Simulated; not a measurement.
## GaSb (F-43m): free strain along [001] against strain, fitted and tested on a withheld row

The database entry behind the starting cell differs from later determinations by our own check (about 0.4 % long), so it need not match the best structure at ambient conditions.

System: GaSb (F-43m), 1 Ga and 1 Sb in the cell. From the study “GaSb (F-43m) under uniaxial strain along [110]”.

Method: DFT LDA, scalar-relativistic, plane waves, PAW; PAW set soft_1. Settings shared by all rows: cutoff 420 eV, 12×12×12 k-mesh, Gaussian occupations. Spin-orbit coupling is left out, which can matter for the heavy elements here. The PAW files were made for PBE; the program adapts parts of them to the functional of the run, but their partial waves stay those of PBE, an approximation that was not tested in this session. Only the zone centre was solved, so an instability at another wavevector cannot show here. The k mesh is shifted off Γ, so the gap on the mesh misses a band edge that lies there. The shift also lowers the symmetry that the program can use, which splits degenerate modes slightly; labels are left out.

Stress is positive in compression; energies are extrapolated to zero smearing, and E0 is that at rest; the edges not held and the atoms are relaxed in each cell; all runs use 12×12×12 k points and Gaussian smearing of 0.015 eV.

The table, with one value held back:

```tsv
strain (%)	free strain along [001] (%)
-4	1.740
-3	?
-2	0.878
-1	0.437
0	0.000
1	-0.452
2	-0.911
3	-1.378
4	-1.868
```

Q: Fit the rows given and predict the free strain along [001] at strain = -3 %.

**Law.** A free edge answers a strain in proportion at first, so a cubic holds the ratio and its change. In symbols, y = c0 + c1 x + c2 x² + c3 x³, both in %, with free strain along [001] in %.

**Fit.** Least squares on 8 rows gives c0 = -0.001653, c1 = -0.44485, c2 = -0.0038435 and c3 = -3.7746e-4.

```tsv
strain (%)	computed	fit	computed − fit
-4	1.740	1.7404	-0.0004
-2	0.878	0.8757	0.0023
-1	0.437	0.4397	-0.0027
0	0.000	-0.0017	0.0017
1	-0.452	-0.4507	-0.0013
2	-0.911	-0.9097	-0.0013
3	-1.378	-1.3810	0.0030
4	-1.868	-1.8667	-0.0013
```

At zero strain the ratio is −c1 = 0.445, the Poisson ratio for this pair of directions.

**Prediction.** At strain = -3 % the law predicts 1.3085 %. The computed value is 1.312 %, 0.0035 above the prediction (0.3 % of it). The row lies between fitted rows, so this is an interpolation. The miss is 1.8 times the rms residual of the fit, 0.0019.

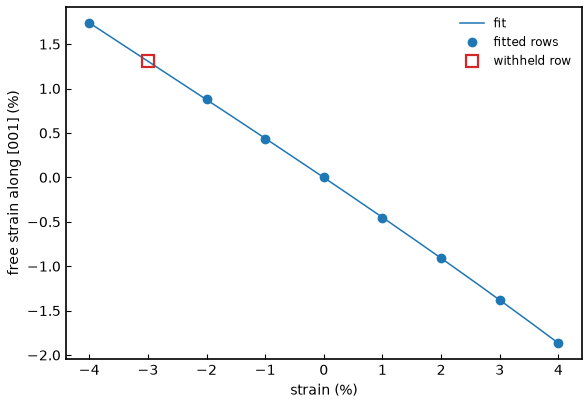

The rows, the fitted law and the withheld row.

Measured cost of this study's runs, whether or not they are used above (LDA, GaSb, 2 atoms, k-mesh 12×12×12, cutoff 420 eV), all on 4 threads of Intel Xeon Platinum 8375C at 2.90GHz (Ice Lake), shared host:

| run | runs | wall time |
| --- | --- | --- |
| cell relaxation | 10 | 10 to 42 s each |
| DFPT phonons | 9 | 28 s to 1.8 min each |

[Logs are printed without paths, hosts, clocks, repeated set-up lines and the standing remarks that a program may print on its own settings, such as how far it seeks lower states.]

[Hosts, paths, dates, database ids (printed as entryN), source tags and the programs' standing remarks are cut or masked in the printed files.]
